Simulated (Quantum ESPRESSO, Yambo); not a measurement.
# Excitons of Mg2Si (Fm-3m): kernels and approximations, part 3 of 3

Wanted: excitons and ε₂ of Mg2Si (Fm-3m), with cost.

Quantum ESPRESSO 7.5 and Yambo 5.3.0; PBE and many-body steps on it, plane waves. Known limits of the many-body steps: not at the basis limit; mesh may overstate the screening; coarse k mesh; bindings not settled in the k mesh.

So far. Step 9 (Finite momentum (q 3)): The lowest state lies at 1.328 eV.

## (11) Bands beyond the database

Level of this step: Bethe-Salpeter equation on PBE with a scissors shift, plane waves, norm-conserving pseudopotentials (Yambo).

bse9.in

```
optics
bss
bse
em1s
dipoles
rim_cut
RandQpts= 1000000
RandGvec= 1 RL
Chimod= "HARTREE"
BSKmod= "SEX"
BSEmod= "resonant"
BSSmod= "d"
BSENGexx= 30 Ry
BSENGBlk= 6 Ry
% BSEQptR
 1 | 1 |
%
% BSEBands
 12 | 299 |
%
% BEnRange
 0 | 5 | eV
%
% BDmRange
 0.1 | 0.1 | eV
%
BEnSteps= 101
% BLongDir
 1 | 0 | 0 |
%
% BndsRnXs
 1 | 136 |
%
NGsBlkXs= 6 Ry
% LongDrXs
 1 | 1 | 1 |
%
% KfnQP_E
 0.502 | 1.0 | 1.0 |
%
WRbsWF
```

The run is started by

```bash
> OMP_NUM_THREADS=1 mpirun -n 4 yambo -F bse9.in -J bse9,bse3_W -C bse9 > bse9.log
```

The log of the run:

```text
 Yambo, version 5.3.0

 [02] CORE Variables Setup
 =========================

  [... cell, symmetries and grids as in the set-up ...]

  [02.05] Energies & Occupations
  ==============================

  [X] === General ===
  [X] Electronic Temperature                        :  0.000000  0.000000 [eV K]
  [X] Bosonic    Temperature                        :  0.000000  0.000000 [eV K]
  [X] Finite Temperature mode                       : no
  [X] El. density                                   :  0.37493E+24 [cm-3]
  [X] Fermi Level                                   :  5.863858 [eV]

  [X] === Gaps and Widths ===
  [X] Conduction Band Min                           :  0.202745 [eV]
  [X] Valence Band Max                              :  0.000000 [eV]
  [X] Filled Bands                                  :  12
  [X] Empty Bands                                   :   13  279
  [X] Direct Gap                                    :  1.861212 [eV]
  [X] Direct Gap localized at k                     :  1
  [X] Indirect Gap                                  :  0.202745 [eV]
  [X] Indirect Gap between kpts                     :   1   7
  [X] Last valence band width                       :  2.659366 [eV]
  [X] 1st conduction band width                     :  2.470837 [eV]

 [03] Transferred momenta grid and indexing
 ==========================================

 IBZ Q-points                                      :   8
 BZ  Q-points                                      :   64

 K/Q-points units:
 rlu = crystal or reduced units; cc = cartesian coordinates; iku = interal k-units

 Q [1]          [rlu]:  0.000000  0.000000  0.000000
 Q [2]          [rlu]: -0.54531E-17 -0.54531E-17  0.25000
 Q [3]          [rlu]:  0.10906E-16  0.10906E-16 -0.50000
[...]
[K+QP] Direct Gap                                 :  2.363212 [eV]
  [K+QP] Direct Gap localized at k                  :  1
  [K+QP] Indirect Gap                               :  1.206745 [eV]
  [K+QP] Indirect Gap between kpts                  :   1   7
  [K+QP] Last valence band width                    :  2.659366 [eV]
  [K+QP] 1st conduction band width                  :  2.470837 [eV]

  [coarse-grid] Minimum Bare Gap        [ev]:  0.202745
  [coarse-grid] Minimum Gap Correction  [ev]:  1.004000

  Eqp @ K [1]
  -75.97768 -75.97459 -42.75387 -42.75387 -42.75387 -42.73945 -42.73945 -42.73945
   -9.1202     -0.14114E-10 -0.64213E-11   0.0000       2.3632       3.0658       3.0658       3.0658
    6.17445   6.17445   6.97838   7.80611   7.80611   7.80611  11.71007  17.50930
  Eqp @ K [2]
[...]
Eqp @ K [3]
[...]
Eqp @ K [4]
[...]
Eqp @ K [5]
[...]
[... 2 further k-points ...]
  Eqp @ K [8]
[...]
-7.081947 -3.603816 -3.603816 -2.659366  3.677582  4.572188  4.572188  4.905465
    9.46471   9.46471   9.47821  11.43043  12.39312  12.40421  13.28496  13.28496

 [06] Dipoles
 ============

  [06.01] Setup: observables and procedures
  =========================================

  [WARNING] [r,Vnl^pseudo] included in position and velocity dipoles.

  [WARNING] In case H contains other non local terms, these are neglected

 [07] Static Dielectric Matrix
 =============================

 [08] Bethe Salpeter Equation driver
 ===================================

  [08.01] Bethe Salpeter Equation @q1
  ===================================

   [08.01.01] Transition pre-analysis @q1
   ======================================

   [08.01.02] Transition Groups build-up @q1
   =========================================

   [BSK] Transition groups (total):  16
   [BSK] Size (resonant):  17666
   [BSK]         (total):  17666
   [BSK] N. of matrices :  1

   [08.01.03] Loading Dipoles @q1
   ==============================

[ERROR] STOP signal received while in[08.01.03] Loading Dipoles @q1
[ERROR] [DIP] Header not correct or missing while reading dipoles
```

The run stopped with an error.

The program's words: [ERROR] STOP signal received while in[08.01.03] Loading Dipoles @q1 [ERROR] [DIP] Header not correct or missing while reading dipoles

The fault put into this input: bands beyond the database.

## (12) Empty states on the mesh, 6×6×6 mesh, 79 bands

This step: Quantum ESPRESSO 7.5; DFT, PBE, plane waves, norm-conserving pseudopotentials.

pw.in

```
&control
  calculation = 'nscf'
  prefix = 'x'
  outdir = 'o'
  pseudo_dir = 'pseudo'
/
&system
  ibrav = 0
  nat = 3
  ntyp = 2
  ecutwfc = 76.0
  nbnd = 79
  force_symmorphic = .true.
/
&electrons
  conv_thr = 1e-9
  electron_maxstep = 80
  diago_full_acc = .true.
  diago_thr_init = 5e-6
/
ATOMIC_SPECIES
  Mg 24.305 Mg.upf
  Si 28.085 Si.upf
CELL_PARAMETERS angstrom
  -0.0000000000 3.1750000000 3.1750000000
  3.1750000000 -0.0000000000 3.1750000000
  3.1750000000 3.1750000000 -0.0000000000
ATOMIC_POSITIONS crystal
  Mg 0.2500000000 0.2500000000 0.2500000000
  Mg 0.7500000000 0.7500000000 0.7500000000
  Si 0.0000000000 0.0000000000 0.0000000000
K_POINTS automatic
  6 6 6 0 0 0
```

The run is started by

```bash
> OMP_NUM_THREADS=1 mpirun -n 4 pw.x -nk 4 -in pw.in > pw.out
```

The log of the run:

```text
[banner, memory and clock lines left out]
Program PWSCF v.7.5 starts

     Atomic positions and unit cell read from directory:
     o/x.save/

     Message from routine setup:
     using ibrav=0 with symmetry is DISCOURAGED, use correct ibrav instead

     G-vector sticks info

     bravais-lattice index     =            0
     lattice parameter (alat)  =       8.4851  a.u.
     unit-cell volume          =     431.9742 (a.u.)^3
     number of atoms/cell      =            3
     number of atomic types    =            2
     number of electrons       =        24.00
[...]
k = 0.1179 0.1179-0.1179 (  4834 PWs)   bands (ev):

[...]
55.2070  56.2496  56.2496  57.4935  57.4935  59.1395  59.1396

          k = 0.2357 0.2357-0.2357 (  4813 PWs)   bands (ev):

[...]
44.6540  44.6540  46.2467  46.2467  46.8522  46.8522  46.8653  47.3050
    49.0048  49.3693  49.3693  49.9438  50.7915  50.7915  51.8368  52.5725
    52.5725  54.0079  54.0079  54.0136  56.0772  57.4203  57.4203

          k =-0.3536-0.3536 0.3536 (  4850 PWs)   bands (ev):

     [... further k-points ...]

     highest occupied, lowest unoccupied level (ev):     5.8639    6.0666

     XML data file, pseudopotentials, collected wavefunctions
```

Run time: 11 s. Hardware: 4 MPI ranks; peak memory 0.34 GiB; 45 s of CPU time.

This step gave:

```yaml
gap: 0.2027 eV
k_of_the_valence_top: 0, 0, 0
k_of_the_conduction_bottom: 0, -0.5, -0.5
least_direct_gap: 1.861 eV
k_points_computed: 16
lowest_point_of_the_top_converged_band_above_the_valence_top: 49.94 eV
```

On this mesh the gap is 0.203 eV.

## (13) Conversion and set-up

This step: Yambo 5.3.0; conversion and set-up on PBE, plane waves, norm-conserving pseudopotentials.

The run is started by

```bash
> (cd o/x.save; p2y > p2y.log; mv SAVE ../..); yambo > setup.log
```

The log of the run:

```text
 Yambo, version 5.3.0

 [02] CORE Variables Setup
 =========================

  [02.01] Unit cells
  ==================

  Cell kind             :  FCC
  Atoms in the cell     :  Mg  Si
  number of Mg atoms    :  2
  number of Si atoms    :  1

  List of atomic masses
  Mass of Mg    :  24.30500
  Mass of Si    :  28.08500

  List of atomic coordinates    : [cc]
  Mg1       :  2.999940  2.999940  2.999940  order 1
  Mg2       :  8.999821  8.999821  8.999821  order 2
  Si1       :  0.000000  0.000000  0.000000  order 3

[...]
Q [ 1]         [rlu]:  0.000000  0.000000  0.000000
 Q [ 2]         [rlu]:  0.94081E-17 -0.18347E-16  0.16667
 Q [ 3]         [rlu]:  0.18816E-16 -0.36695E-16  0.33333
[...]
Q [ 8]         [rlu]:  0.10906E-16  0.16667     -0.33333
 Q [ 9]         [rlu]:  0.89394E-17  0.16667     -0.16667
 Q [10]         [rlu]:  0.99843E-17  0.33333      0.33333
     [... 4 further rows ...]
 Q [15]         [rlu]:  0.166667  0.333333 -0.333333
 Q [16]         [rlu]:  0.166667 -0.500000 -0.333333

  [03.01] X indexes
  =================

   [03.01.01] Sigma indexes
   ========================

 [06] Game Over & Game summary
```

## (14) k mesh (6×6×6)

This step: Bethe-Salpeter equation on PBE with a scissors shift, plane waves, norm-conserving pseudopotentials.

bse11.in, as its differences from bse9.in of step 11:

```diff
@@ -13,3 +13,3 @@
 BSENGexx= 30 Ry
-BSENGBlk= 6 Ry
+BSENGBlk= 4 Ry
 % BSEQptR
@@ -18,3 +18,3 @@
 % BSEBands
- 12 | 299 |
+ 10 | 16 |
 %
@@ -31,5 +31,5 @@
 % BndsRnXs
- 1 | 136 |
+ 1 | 79 |
 %
-NGsBlkXs= 6 Ry
+NGsBlkXs= 4 Ry
 % LongDrXs
```

The run is started by

```bash
> OMP_NUM_THREADS=1 mpirun -n 4 yambo -F bse11.in -J bse11 -C bse11 > bse11.log
```

The log of the run:

```text
 Yambo, version 5.3.0

 [02] CORE Variables Setup
 =========================

  [... cell, symmetries and grids as in the set-up ...]

  [02.05] Energies & Occupations
  ==============================

  [X] === General ===
  [X] Electronic Temperature                        :  0.000000  0.000000 [eV K]
  [X] Bosonic    Temperature                        :  0.000000  0.000000 [eV K]
  [X] Finite Temperature mode                       : no
  [X] El. density                                   :  0.37493E+24 [cm-3]
[...]
[08.01.04] Independent Particles properties @q1
   ===============================================

   ==========================================================

   [BSE] Exchange components :  1291
   [BSE] Correlation components :    65   385

    [08.01.05.01] Screened interaction header I/O
    =============================================

    [08.01.05.02] Main kernel loop
    ==============================

    [08.01.05.03] Wave-Function Phases
    ==================================

    [BSE] WF phases found       :  65.10417 [o/o]

   [08.01.06] BSE solver(s) @q1
   ============================

   [08.01.07] Diago Solver @q1
   ===========================

 [11] Game Over & Game summary
```

This step gave:

```yaml
transitions_in_the_window: 2592
direct_gap_of_the_transition_levels: 2.363 eV
lowest_state: 2.283 eV
first_strong_exciton_over_a_fiftieth_of_the_strongest_listed: 2.283 eV
binding_of_the_lowest_state_below_the_direct_gap: 0.08021 eV
coulomb_term_of_one_mesh_cell: 0.08989 eV
```

The binding is 0.89 times the screened Coulomb term of one mesh cell (0.09 eV), so it is not shown settled.

The lowest state lies at 2.283 eV, 0.080 eV under the direct gap.

## (15) The runs together

```
                                   run   mesh  transitions  broadening (eV)  direct gap (eV)  lowest state (eV)  binding (eV)  mesh cell's term (eV)  tallest peak (eV)  height
                              excitons  4×4×4          768              0.1            2.363              2.259         0.104                  0.092               2.30     146
            triplet (no exchange term)  4×4×4          768              0.1            2.363              2.200         0.163                  0.092                  -       -
                   beyond Tamm-Dancoff  4×4×4          768              0.1            2.363              2.257         0.106                  0.092               2.25     142
                 finite momentum (q 2)  4×4×4          768              0.1                -              2.013             -                      -               4.85    26.4
                 finite momentum (q 3)  4×4×4          768              0.1                -              1.328             -                      -                  -       -
RPA with local fields (no direct term)  4×4×4          768              0.1            2.363                  -             -                      -               3.15     123
                        k mesh (6×6×6)  6×6×6         2592              0.1            2.363              2.283         0.080                  0.090               2.35    70.0
```

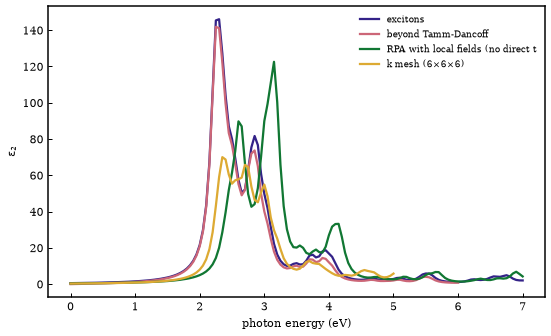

The spectra of the runs.

## (16) Results

| Item | Value |
| --- | --- |
| excitons | lowest state 2.259 eV (not settled in the k mesh) |
| triplet (no exchange term) | lowest state 2.200 eV (not settled in the k mesh) |
| beyond Tamm-Dancoff | lowest state 2.257 eV (not settled in the k mesh) |
| finite momentum (q 2) | lowest state 2.013 eV (not settled in the k mesh) |
| finite momentum (q 3) | lowest state 1.328 eV (not settled in the k mesh) |
| RPA with local fields (no direct term) | tallest peak 3.1 eV |
| k mesh (6×6×6) | lowest state 2.283 eV (not settled in the k mesh) |

On the 4×4×4 mesh the lowest exciton lies at 2.259 eV, 0.104 eV below the direct gap; one cell of the mesh carries a screened Coulomb term of 0.09 eV, so this binding is not shown settled. Triplet (no exchange term), against «excitons (4×4×4)»: the lowest state moves by −0.059 eV (keys changed: BSENGexx, BEnRange and BEnSteps). Triplets are dark. Beyond Tamm-Dancoff, against «excitons (4×4×4)»: the lowest state stays within 0.01 eV (keys changed: BSEmod, BEnRange and BEnSteps). Finite momentum (q 2), against «excitons (4×4×4)»: the lowest state moves by −0.246 eV (keys changed: BSEQptR, BEnRange and BEnSteps). Finite momentum (q 3), against «excitons (4×4×4)»: the lowest state moves by −0.931 eV (keys changed: BSEQptR, BEnRange and BEnSteps). RPA with local fields (no direct term), against «excitons (4×4×4)»: the tallest peak goes from 2.30 eV to 3.15 eV (keys changed: BSKmod, BSSmod and BSHayTrs). k mesh (6×6×6), against «excitons (4×4×4)»: the lowest state moves by +0.024 eV (keys changed: BndsRnXs, NGsBlkXs, BSENGBlk, BEnRange, BEnSteps and the mesh). A rigid shift treats all transitions alike. In the G0W0 table the openings from the upper filled bands to the empty bands at the same k run from +0.46 to +0.73 eV (median +0.56), where the shift is +0.50 eV, so peaks stand off by such differences. Lines within a few meV of each other can be one level split by numerical noise, or distinct levels. Screening is static and electronic alone, and only transitions inside the band window count. The RPA ε∞ on this mesh reaches over 25; with a narrow direct gap a coarse mesh can overstate it, and the correction is then too small.

[Paths, hosts, dates, memory and timing lines, banners, echoed tables and standing remarks are left out of the program output.]

[Logs are printed without paths, hosts, clocks, repeated set-up lines and the standing remarks that a program may print on its own settings, such as how far it seeks lower states.]

[Runs of the session that timed out or met a known fault of the program may be left out.]

[Hosts, paths, dates, database ids (printed as entryN), source tags and the programs' standing remarks are cut or masked in the printed files.]
